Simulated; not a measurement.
# Al_Ga (0) in a 54-atom cell of GaN (F-43m)

How does the lattice of GaN (F-43m) respond to Al_Ga at charge 0, and which states lie at the filling edge? The model is a cell of 54 host atoms with 1 Ga taken out and 1 Al put in.

Main program and level: unnamed code; plane-wave PAW DFT, r2SCAN; relaxation and single points of a defect supercell.

## 1. The structure

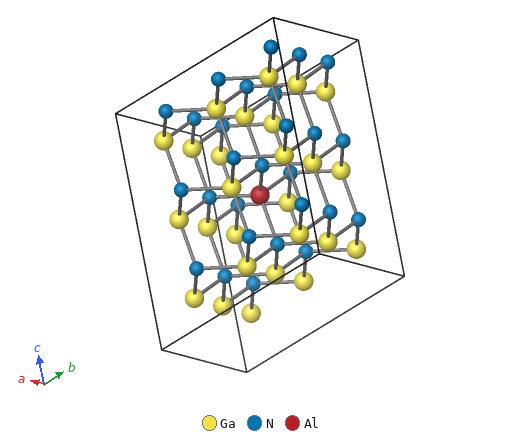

The starting structure, seen slightly off an axis (gallium yellow, nitrogen blue, aluminium red).

The cell holds 54 atoms: 26 Ga, 27 N and 1 Al. Its edges and angles: a = 9.542 Å, b = 9.542 Å, c = 9.542 Å, α = 60.0°, β = 60.0°, γ = 60.0°. It derives from GaN (space group F-43m). Nearest the centre at fractional (0.333, 0.667, 0.667): Al35 at 0.00 Å, N30 at 1.95 Å, N18 at 1.95 Å, N34 at 1.95 Å, N36 at 1.95 Å, Ga33 at 3.18 Å, Ga17 at 3.18 Å, Ga29 at 3.18 Å.

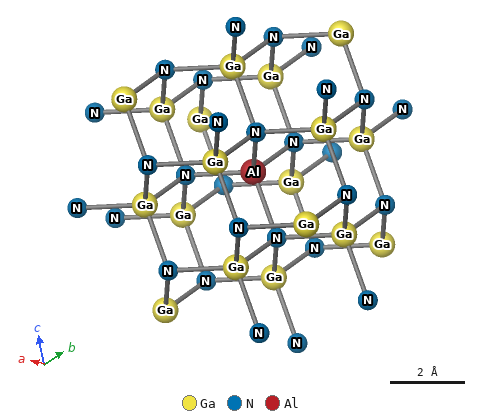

The atoms within 5 Å of the centre.

Structure file:

```xyz
54
Lattice="0.0000 6.7473 6.7473 6.7473 0.0000 6.7473 6.7473 6.7473 0.0000" Properties=species:S:1:pos:R:3 pbc="T T T"
Ga    0.0000    0.0000    0.0000
N     1.1245    1.1245    1.1245
Ga    2.2491    2.2491    0.0000
N     3.3736    3.3736    1.1245
Ga    4.4982    4.4982    0.0000
N     5.6227    5.6227    1.1245
Ga    2.2491    0.0000    2.2491
N     3.3736    1.1245    3.3736
Ga    4.4982    2.2491    2.2491
N     5.6227    3.3736    3.3736
Ga    6.7473    4.4982    2.2491
N     7.8718    5.6227    3.3736
Ga    4.4982    0.0000    4.4982
N     5.6227    1.1245    5.6227
Ga    6.7473    2.2491    4.4982
N     7.8718    3.3736    5.6227
Ga    8.9964    4.4982    4.4982
N    10.1209    5.6227    5.6227
Ga    0.0000    2.2491    2.2491
N     1.1245    3.3736    3.3736
Ga    2.2491    4.4982    2.2491
N     3.3736    5.6227    3.3736
Ga    4.4982    6.7473    2.2491
N     5.6227    7.8718    3.3736
Ga    2.2491    2.2491    4.4982
N     3.3736    3.3736    5.6227
Ga    4.4982    4.4982    4.4982
N     5.6227    5.6227    5.6227
Ga    6.7473    6.7473    4.4982
N     7.8718    7.8718    5.6227
Ga    4.4982    2.2491    6.7473
N     5.6227    3.3736    7.8718
Ga    6.7473    4.4982    6.7473
N     7.8718    5.6227    7.8718
Al    8.9964    6.7473    6.7473
N    10.1209    7.8718    7.8718
Ga    0.0000    4.4982    4.4982
N     1.1245    5.6227    5.6227
Ga    2.2491    6.7473    4.4982
N     3.3736    7.8718    5.6227
Ga    4.4982    8.9964    4.4982
N     5.6227   10.1209    5.6227
Ga    2.2491    4.4982    6.7473
N     3.3736    5.6227    7.8718
Ga    4.4982    6.7473    6.7473
N     5.6227    7.8718    7.8718
Ga    6.7473    8.9964    6.7473
N     7.8718   10.1209    7.8718
Ga    4.4982    4.4982    8.9964
N     5.6227    5.6227   10.1209
Ga    6.7473    6.7473    8.9964
N     7.8718    7.8718   10.1209
Ga    8.9964    8.9964    8.9964
N    10.1209   10.1209   10.1209
```

Known beforehand: the electronic dielectric constant, 6.00, and the static one, 10.56, computed on the host (DFPT, PBEsol, on the r2SCAN cell), and a cell off the functional's own equilibrium shifts the ionic part.

The cell's shortest repeat is 9.5 Å.

## 2. Geometry, r2SCAN

Each atom starts 0.05 Å or so off its site in a random direction: a symmetric start keeps its symmetry, and would miss off-centre moves and Jahn–Teller distortions. Forces are taken on a 2×2×2 shifted mesh.

File q0.relax/input.yaml:

```yaml
crystal:
  lattice:
    - [0.0, 6.74729083, 6.74729083]
    - [6.74729083, 0.0, 6.74729083]
    - [6.74729083, 6.74729083, 0.0]
  atoms:
    - { symbol: Ga, position: [0.0, 0.0, 0.0] }
    - { symbol: "N", position: [0.08333333, 0.08333333, 0.08333333] }
    - { symbol: Ga, position: [0.0, 0.0, 0.33333333] }
    - { symbol: "N", position: [0.08333333, 0.08333333, 0.41666667] }
    - { symbol: Ga, position: [0.0, 0.0, 0.66666667] }
    - { symbol: "N", position: [0.08333333, 0.08333333, 0.75] }
    - { symbol: Ga, position: [0.0, 0.33333333, 0.0] }
    - { symbol: "N", position: [0.08333333, 0.41666667, 0.08333333] }
    - { symbol: Ga, position: [0.0, 0.33333333, 0.33333333] }
    - { symbol: "N", position: [0.08333333, 0.41666667, 0.41666667] }
    - { symbol: Ga, position: [0.0, 0.33333333, 0.66666667] }
    - { symbol: "N", position: [0.08333333, 0.41666667, 0.75] }
    - { symbol: Ga, position: [0.0, 0.66666667, 0.0] }
    - { symbol: "N", position: [0.08333333, 0.75, 0.08333333] }
    - { symbol: Ga, position: [0.0, 0.66666667, 0.33333333] }
    - { symbol: "N", position: [0.08333333, 0.75, 0.41666667] }
    - { symbol: Ga, position: [0.0, 0.66666667, 0.66666667] }
    - { symbol: "N", position: [0.08333333, 0.75, 0.75] }
    - { symbol: Ga, position: [0.33333333, 0.0, 0.0] }
    - { symbol: "N", position: [0.41666667, 0.08333333, 0.08333333] }
    - { symbol: Ga, position: [0.33333333, 0.0, 0.33333333] }
    - { symbol: "N", position: [0.41666667, 0.08333333, 0.41666667] }
    - { symbol: Ga, position: [0.33333333, 0.0, 0.66666667] }
    - { symbol: "N", position: [0.41666667, 0.08333333, 0.75] }
    - { symbol: Ga, position: [0.33333333, 0.33333333, 0.0] }
    - { symbol: "N", position: [0.41666667, 0.41666667, 0.08333333] }
    - { symbol: Ga, position: [0.33333333, 0.33333333, 0.33333333] }
    - { symbol: "N", position: [0.41666667, 0.41666667, 0.41666667] }
    - { symbol: Ga, position: [0.33333333, 0.33333333, 0.66666667] }
    - { symbol: "N", position: [0.41666667, 0.41666667, 0.75] }
    - { symbol: Ga, position: [0.33333333, 0.66666667, 0.0] }
    - { symbol: "N", position: [0.41666667, 0.75, 0.08333333] }
    - { symbol: Ga, position: [0.33333333, 0.66666667, 0.33333333] }
    - { symbol: "N", position: [0.41666667, 0.75, 0.41666667] }
    - { symbol: Al, position: [0.33333333, 0.66666667, 0.66666667] }
    - { symbol: "N", position: [0.41666667, 0.75, 0.75] }
    - { symbol: Ga, position: [0.66666667, 0.0, 0.0] }
    - { symbol: "N", position: [0.75, 0.08333333, 0.08333333] }
    - { symbol: Ga, position: [0.66666667, 0.0, 0.33333333] }
    - { symbol: "N", position: [0.75, 0.08333333, 0.41666667] }
    - { symbol: Ga, position: [0.66666667, 0.0, 0.66666667] }
    - { symbol: "N", position: [0.75, 0.08333333, 0.75] }
    - { symbol: Ga, position: [0.66666667, 0.33333333, 0.0] }
    - { symbol: "N", position: [0.75, 0.41666667, 0.08333333] }
    - { symbol: Ga, position: [0.66666667, 0.33333333, 0.33333333] }
    - { symbol: "N", position: [0.75, 0.41666667, 0.41666667] }
    - { symbol: Ga, position: [0.66666667, 0.33333333, 0.66666667] }
    - { symbol: "N", position: [0.75, 0.41666667, 0.75] }
    - { symbol: Ga, position: [0.66666667, 0.66666667, 0.0] }
    - { symbol: "N", position: [0.75, 0.75, 0.08333333] }
    - { symbol: Ga, position: [0.66666667, 0.66666667, 0.33333333] }
    - { symbol: "N", position: [0.75, 0.75, 0.41666667] }
    - { symbol: Ga, position: [0.66666667, 0.66666667, 0.66666667] }
    - { symbol: "N", position: [0.75, 0.75, 0.75] }
  host:
    repeats: [3, 3, 3]
    atoms:
      - { symbol: Ga, position: [0.0, 0.0, 0.0] }
      - { symbol: "N", position: [0.25, 0.25, 0.25] }
basis:
  ecutwfc: 500
  xc_grid: 2
hamiltonian:
  xc: r2scan
  pseudopotentials: { kind: paw, paw: { folder: soft_1 } }
kpoints:
  mp_grid: { grid: [2, 2, 2], shift: [0.5, 0.5, 0.5] }
scf:
  occupations: { method: fixed }
  max_iter: 80
output:
  forces: true
  charged_corrections:
    epsilon: 6.0
    static_epsilon: 10.56
    defect_position: [0.333333, 0.666667, 0.666667]
relax:
  f_tol: 0.02
  max_steps: 80
  random_displacement: { amplitude: 0.05, seed: 1565 }
checkpoint:
  write: "../q0.relax.run"
  compress: false
  write_wavefunctions: true
  write_every: 100000
```

On the command line:

```console
$ dft run input.yaml --threads 4 --pin off --max-ram 7536MiB --backend cpu --events-out ev --progress --plain --runs-dir out
```

Numbers of over 12 decimals in the logs are rounded to 6 here.

Log:

```text
[... repeated set-up lines and file paths are left out, and long positions are rounded to six places ...]
Engine: dft, aarch64-unknown-linux-gnu
Pseudopotentials: kind: paw
Pseudopotential: Ga, paw, valence charge 13, recommended cutoff 500 eV (meta_gga), soft_1/Ga.paw
Pseudopotential: N, paw, valence charge 5, recommended cutoff 500 eV (meta_gga), soft_1/N.paw
Pseudopotential: Al, paw, valence charge 3, recommended cutoff 500 eV (meta_gga), soft_1/Al.paw
Functional definition: r2SCAN
  parameter k0 = 0.174
  parameter k1 = 0.065
  parameter a1 = 4.9479
  exchange = r2scan_x(k0 = k0, k1 = k1, a1 = a1)
  correlation = r2scan_c
Crystal: 54 atoms, lattice volume = 614.353 Å³
Basis set: ecut = 500 eV, 15593 PW (Γ), exchange–correlation on 144×144×144 points (8 copies of the dense FFT grid, shifted against one another)
Bands: 292, of which v1, the nominal top of the filled ones, is band 238 counted from 1 (237 counted from 0)
Symmetry: 1 space group operations
k-points: 4 of 8 (time reversal used)
Non-local potential: Ga, projectors of the file, l = 0: 2, l = 1: 2, l = 2: 3, l = 3: 1
Non-local potential: N, projectors of the file, l = 0: 2, l = 1: 2, l = 2: 1
Non-local potential: Al, projectors of the file, l = 0: 2, l = 1: 2, l = 2: 1
PAW form: soft (Blöchl's): semilocal exchange-correlation on the pseudo side does not see the compensation charge
PAW frozen core: Ga, regenerated for the run's functional (the file was generated under x = pbe(κ = 0.804, μ = 0.219515), c = pbe(β = 0.066725))
PAW frozen core: N, regenerated for the run's functional (the file was generated under x = pbe(κ = 0.804, μ = 0.219515), c = pbe(β = 0.066725))
PAW frozen core: Al, regenerated for the run's functional (the file was generated under x = pbe(κ = 0.804, μ = 0.219515), c = pbe(β = 0.066725))
PAW one-centre angular grid: Ga, 590 points (default); XC on 160 Gauss nodes
PAW one-centre angular grid: N, 302 points (default); XC on 160 Gauss nodes
PAW one-centre angular grid: Al, 302 points (default); XC on 160 Gauss nodes
Initial density: superposition of atomic densities (chi_scale 0.1, normalization cell, long waves kept (reshape's long-wave potential 0.09 eV rms))
Initial wavefunctions: pseudopotential atomic-orbital guess
Functional: x = r2scan, c = r2scan; τ floored in thin density (d = 2e-4 eV/Å³)
SCF iter   1: F=—  HF=-109526.130515 eV  |F-HF|=—  |Δ(HF+E_count)|=         —  Δρ=1.16e-1  dr2=6.82e1  dr2_τ=7.88e0  ethr=3.10e-3  ⟨swp⟩=4.0  Hψ=3087  notcnv=0  defer=197
preconditioner: auto → Resta (q_TF=auto, 2.615 Å⁻¹)  ε∞=4.4  [insulator: Δε(μ)=3.316 eV  Ē_g=17.814 eV  n_scr=168 (ndim 8)  ℏωp=32.7 eV  f_vac=0.000  ε∞_Penn≈4.4]
SCF iter   2: F=—  HF=-109511.738822 eV  |F-HF|=—  |Δ(HF+E_count)|=    1.44e1  Δρ=5.16e-2  dr2=9.22e0  dr2_τ=1.03e0  ethr=3.10e-3  ⟨swp⟩=3.0  Hψ=2252  notcnv=0  defer=205
SCF iter   3: F=—  HF=-109512.793682 eV  |F-HF|=—  |Δ(HF+E_count)|=    1.05e0  Δρ=1.81e-2  dr2=1.51e0  dr2_τ=1.02e-1  ethr=1.94e-3  ⟨swp⟩=2.0  Hψ=986  notcnv=0  defer=203
SCF iter   4: F=—  HF=-109512.729840 eV  |F-HF|=—  |Δ(HF+E_count)|=   6.38e-2  Δρ=3.48e-3  dr2=4.79e-2  dr2_τ=2.92e-3  ethr=3.18e-4  ⟨swp⟩=2.0  Hψ=1275  notcnv=0  defer=206
SCF iter   5: F=—  HF=-109512.769595 eV  |F-HF|=—  |Δ(HF+E_count)|=   3.98e-2  Δρ=2.02e-3  dr2=1.84e-2  dr2_τ=1.30e-3  ethr=1.01e-5  ⟨swp⟩=2.0  Hψ=1928  notcnv=0  defer=208
SCF iter   6: F=—  HF=-109512.757437 eV  |F-HF|=—  |Δ(HF+E_count)|=   1.22e-2  Δρ=3.44e-4  dr2=8.17e-4  dr2_τ=3.00e-5  ethr=3.87e-6  ⟨swp⟩=2.0  Hψ=1928  notcnv=0  defer=208
SCF iter   7: F=—  HF=-109512.757624 eV  |F-HF|=—  |Δ(HF+E_count)|=   1.87e-4  Δρ=1.18e-4  dr2=7.64e-5  dr2_τ=8.45e-6  ethr=1.72e-7  ⟨swp⟩=2.0  Hψ=2111  notcnv=0  defer=203
SCF iter   8: F=—  HF=-109512.757642 eV  |F-HF|=—  |Δ(HF+E_count)|=   1.78e-5  Δρ=5.69e-5  dr2=1.88e-5  dr2_τ=2.36e-6  ethr=2.10e-9  ⟨swp⟩=4.0  Hψ=3932  notcnv=0
SCF iter   9: F=-109512.757642 eV  HF=-109512.757642 eV  |F-HF|=3.25e-7  |Δ(HF+E_count)|=   4.85e-7  Δρ=1.49e-5  dr2=1.33e-6  dr2_τ=1.09e-7  ethr=2.10e-9  ⟨swp⟩=4.0  Hψ=3116  notcnv=0
SCF 1 converged in 9 iterations: F = -109512.757642 eV  dr2 = 1.33e-6
  greatest PAW one-centre occupation: 0.994 electrons in one spin orbital (limit 2), on the Ga atom at site 46 (counted from 0), in its partial waves of l = 2
relax step   1: F+E_penalty+E_count = -109512.75764177 eV  Δ(F+E_penalty+E_count) = +0.000e0 eV  max|allowed force component| = 1.711e0 eV/Å  Δτ_max = 0.0000 Å  (9 SCF iters, dr2 threshold 1.00e-5 eV, accepted)
[... the SCF cycles and remarks between the steps are left out from here to the last step ...]
relax step   2: F+E_penalty+E_count = -109513.86500456 eV  Δ(F+E_penalty+E_count) = -1.107e0 eV  max|allowed force component| = 9.047e-1 eV/Å  Δτ_max = 0.0676 Å  (6 SCF iters, dr2 threshold 1.00e-4 eV, accepted)
relax step   3: F+E_penalty+E_count = -109514.19992490 eV  Δ(F+E_penalty+E_count) = -3.349e-1 eV  max|allowed force component| = 1.162e-2 eV/Å  Δτ_max = 0.0445 Å  (6 SCF iters, dr2 threshold 5.12e-5 eV, accepted)
iter 1 solved again at ethr=2.02e-9 eV; its pass at ethr=3.10e-3 eV (dr2=9.63e-6 eV) is discarded
SCF iter   1: F=—  HF=-109514.199932 eV  |F-HF|=—  |Δ(HF+E_count)|=         —  Δρ=4.08e-5  dr2=9.63e-6  dr2_τ=5.65e-7  ethr=2.02e-9  ⟨swp⟩=1.0  Hψ=2944  notcnv=0  defer=203
SCF iter   2: F=—  HF=-109514.199930 eV  |F-HF|=—  |Δ(HF+E_count)|=   1.99e-6  Δρ=2.00e-5  dr2=2.66e-6  dr2_τ=1.07e-7  ethr=2.02e-9  ⟨swp⟩=2.0  Hψ=1912  notcnv=0  defer=203
SCF iter   3: F=—  HF=-109514.199930 eV  |F-HF|=—  |Δ(HF+E_count)|=   3.36e-7  Δρ=1.21e-5  dr2=1.04e-6  dr2_τ=1.46e-8  ethr=5.60e-10  ⟨swp⟩=2.0  Hψ=1882  notcnv=0  defer=203
SCF iter   4: F=-109514.199930 eV  HF=-109514.199931 eV  |F-HF|=2.20e-8  |Δ(HF+E_count)|=   3.28e-7  Δρ=2.73e-6  dr2=4.16e-8  dr2_τ=6.52e-9  ethr=2.10e-11  ⟨swp⟩=2.0  Hψ=4063  notcnv=0
SCF 4 converged in 4 iterations: F = -109514.199930 eV  dr2 = 4.16e-8
relax step   4: F+E_penalty+E_count = -109514.19993050 eV  Δ(F+E_penalty+E_count) = -5.602e-6 eV  max|allowed force component| = 1.142e-2 eV/Å  Δτ_max = 0.0000 Å  (4 SCF iters, accepted)
NSCF: frozen V_eff on 4 k-points
the band table was solved once a step of the walk had ended and its energy, with any forces and stress, was formed, with the checks that follow a solve (4641 applications of the Hamiltonian). They found nothing against the state; [...]
iter 1 solved again at ethr=8.74e-12 eV; its pass at ethr=3.10e-3 eV (dr2=4.16e-8 eV) is discarded
SCF iter   1: F=—  HF=-109514.199931 eV  |F-HF|=—  |Δ(HF+E_count)|=         —  Δρ=2.73e-6  dr2=4.16e-8  dr2_τ=6.52e-9  ethr=8.74e-12  ⟨swp⟩=1.0  Hψ=3244  notcnv=0
SCF iter   2: F=-109514.199931 eV  HF=-109514.199931 eV  |F-HF|=1.83e-9  |Δ(HF+E_count)|=   4.83e-9  Δρ=1.07e-6  dr2=7.46e-9  dr2_τ=8.48e-10  ethr=8.74e-12  ⟨swp⟩=3.0  Hψ=3088  notcnv=0
SCF 5 converged in 2 iterations: F = -109514.199931 eV  dr2 = 7.46e-9
NSCF: frozen V_eff on 4 k-points
the band table was solved once a step of the walk had ended and its energy, with any forces and stress, was formed, with the checks that follow a solve (3556 applications of the Hamiltonian). They found nothing against the state; [...]
SCF converged after 2 iterations
Free energy (F): -109514.199931 eV
Harris-Foulkes:  -109514.199931 eV  (|F-HF|=1.83e-9)
Internal energy: -109514.199931 eV  (E = F + TS)
E sigma→0 (E₀):  -109514.199931 eV
Fermi energy:    9.237301 eV
--- Per-component energies (eV) ---
  E_band       = -418.952735
  E_kinetic    = 6406.521151
  E_local      = -37797.535617  (includes V_loc(G=0)·N_el)
  E_nonlocal   = -1335.688053
  E_hartree    = 23819.980846
  E_xc         = -3107.225570
  E_vxc        = -3756.826601  (∫ρ·V_xc dr)
  E_paw        = -56281.955130  (= ΣΔE_a)
  E_vpaw       = -11780.225261  (= ΣTr[D̂ρ^β])
  E_aug_tail   = 0.000428  (compensation charges beyond the density's cutoff)
  E_vtau       = 204.839149  (kinetic-family band-sum trace: ∫τ·v_τ [+ j·A + Jᵃ·Aᵃ] dr)
  E_ewald      = -41200.459929
  E_core_change = -17.838057  (= ΣΔE_core)
  E_smearing   = -0.000000  (= −TS)
  E_closure    = 0.000000  (closes the sum)
  Σ components = -109514.199931   (vs F -109514.199931, Δ=0.00e0)
--- Forces (eV/Å), atoms counted from 1 ---
  atom   1  Ga    -0.00686729     0.00158399    -0.00238443
  atom   2  N      0.00375778     0.00229349     0.00531450
  [... 14 atoms left out ...]
  atom  17  Ga    -0.00290846     0.00474229    -0.00049605
  atom  18  N      0.00770597    -0.00434854    -0.00115360
  [... 6 atoms left out ...]
  atom  25  Ga     0.00503176    -0.00234965    -0.00410098
  [... 3 atoms left out ...]
  atom  29  Ga     0.00149298    -0.00405980    -0.00121009
  atom  30  N      0.00344131     0.00104346    -0.00259940
  [... 2 atoms left out ...]
  atom  33  Ga     0.00126245     0.00503874    -0.00045445
  atom  34  N     -0.00654943    -0.00747023     0.01138230
  atom  35  Al    -0.00928014     0.00283468    -0.00767185
  atom  36  N      0.00460190     0.00264826     0.00934798
  [... 10 atoms left out ...]
  atom  47  Ga     0.00374716    -0.00006526    -0.00900984
  [... 7 atoms left out ...]
  max |Σ_I F_I| component: 2.13e-3 eV/Å
--- Band table (eV) ---
  k-point 0: bands = ["-7.3338", "-6.8540", "-6.6568", "-6.6565", [... 284 left out ...] "18.7141", "18.8351", "19.1971", "20.0508"]
  k-point 1: bands = ["-7.1435", "-6.9823", "-6.8326", "-6.7296", [... 284 left out ...] "18.3830", "18.8735", "19.1303", "19.2710"]
  [... further k-points left out ...]
--- Relaxed structure (4 steps of the walk, 4 accepted, 0 SCFs on fresh bases) ---
  F+E_penalty+E_count = -109514.19993050 eV   max|allowed force component| = 1.142e-2 eV/Å
  atoms:
    - { symbol: Ga, position: [-4.646815501016283e-5, 0.000607, -0.000580] }
    - { symbol: N, position: [0.083346, 0.083811, 0.082753] }
    [... 14 atoms left out ...]
    - { symbol: Ga, position: [0.000706, 0.667253, 0.666207] }
    - { symbol: N, position: [0.089574, 0.748359, 0.747387] }
    [... 6 atoms left out ...]
    - { symbol: Ga, position: [0.333529, 0.334594, -0.001538] }
    [... 3 atoms left out ...]
    - { symbol: Ga, position: [0.333452, 0.334585, 0.666259] }
    - { symbol: N, position: [0.414714, 0.423382, 0.747334] }
    [... 2 atoms left out ...]
    - { symbol: Ga, position: [0.333329, 0.667227, 0.333581] }
    - { symbol: N, position: [0.414563, 0.748370, 0.422397] }
    - { symbol: Al, position: [0.333301, 0.667220, 0.666114] }
    - { symbol: N, position: [0.414428, 0.748484, 0.747431] }
    [... 10 atoms left out ...]
    - { symbol: Ga, position: [0.665876, 0.334614, 0.666105] }
    [... 7 atoms left out ...]
```

Run time: 4.9 min. Hardware: 4 threads of Arm Neoverse V1, shared host; peak memory 5.1 GiB; 19 min of CPU time.

Relaxation path:

| step | energy less that of the first step (eV) | largest force component (eV/Å) |
| --- | --- | --- |
| 1 | 0.0000 | 1.7114 |
| 2 | -1.1074 | 0.9047 |
| 3 | -1.4423 | 0.0116 |
| 4 | -1.4423 | 0.0114 |

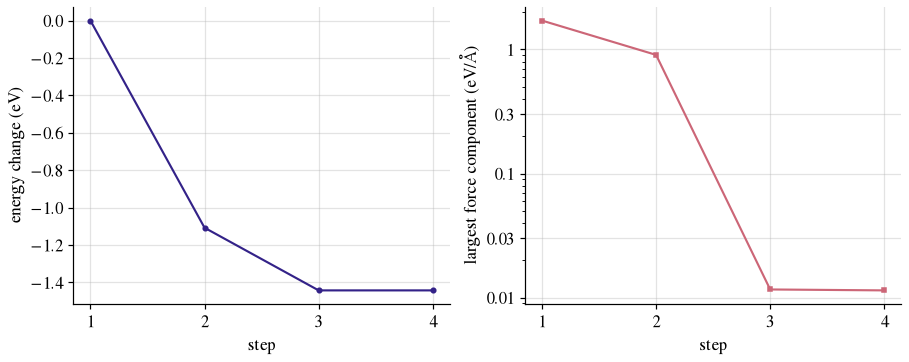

Energy and largest force along the relaxation.

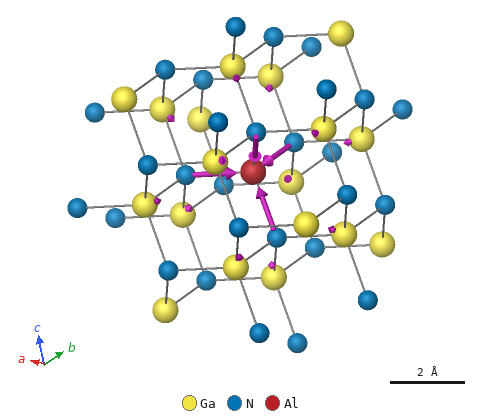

Displacements in the relaxation from the typed sites near the centre, exaggerated, the mean shift taken out; the longest in the cell stands for 0.05 Å.

The atoms that moved most (Å, from the sites as typed, ahead of the random displacement, the mean shift of all atoms taken out):

| atom | dx | dy | dz | length |
| --- | --- | --- | --- | --- |
| N34 | 0.028 | 0.028 | -0.029 | 0.049 |
| N36 | -0.027 | -0.029 | -0.029 | 0.049 |
| N18 | -0.028 | 0.028 | 0.028 | 0.049 |
| N30 | 0.028 | -0.027 | 0.029 | 0.048 |
| Ga53 | 0.002 | -0.007 | -0.006 | 0.009 |
| Ga5 | -0.006 | 0.006 | -0.001 | 0.009 |
| Ga29 | 0.006 | 0.002 | 0.006 | 0.009 |
| Ga25 | -0.002 | -0.005 | 0.006 | 0.008 |

The largest force component ends at 0.0114 eV/Å, within the tolerance of 0.02 eV/Å. The energy fell by 1.44 eV, counted from the randomly displaced start.

Neighbours of Al35 at the end:

| atom | distance (Å) |
| --- | --- |
| N36 | 1.899 |
| N34 | 1.899 |
| N18 | 1.899 |
| N30 | 1.900 |
| Ga5 | 3.172 |
| Ga53 | 3.172 |
| Ga13 | 3.172 |
| Ga21 | 3.172 |
| Ga25 | 3.173 |
| Ga29 | 3.173 |
| Ga31 | 3.173 |
| Ga51 | 3.173 |
| Ga33 | 3.173 |
| Ga23 | 3.173 |
| Ga17 | 3.173 |
| Ga47 | 3.174 |

[end of part 1 of 2]

[Logs are printed without paths, hosts, clocks, repeated set-up lines and the standing remarks that a program may print on its own settings, such as how far it seeks lower states.]

[Hosts, paths, dates, database ids (printed as entryN), source tags and the programs' standing remarks are cut or masked in the printed files.]

[A defect's name tells the site on which it was built; relaxed atoms can leave that site.]

[For some hosts the program warned that the k-mesh of the response run may be too coarse for force constants and the static dielectric constant; such warnings are not shown here.]
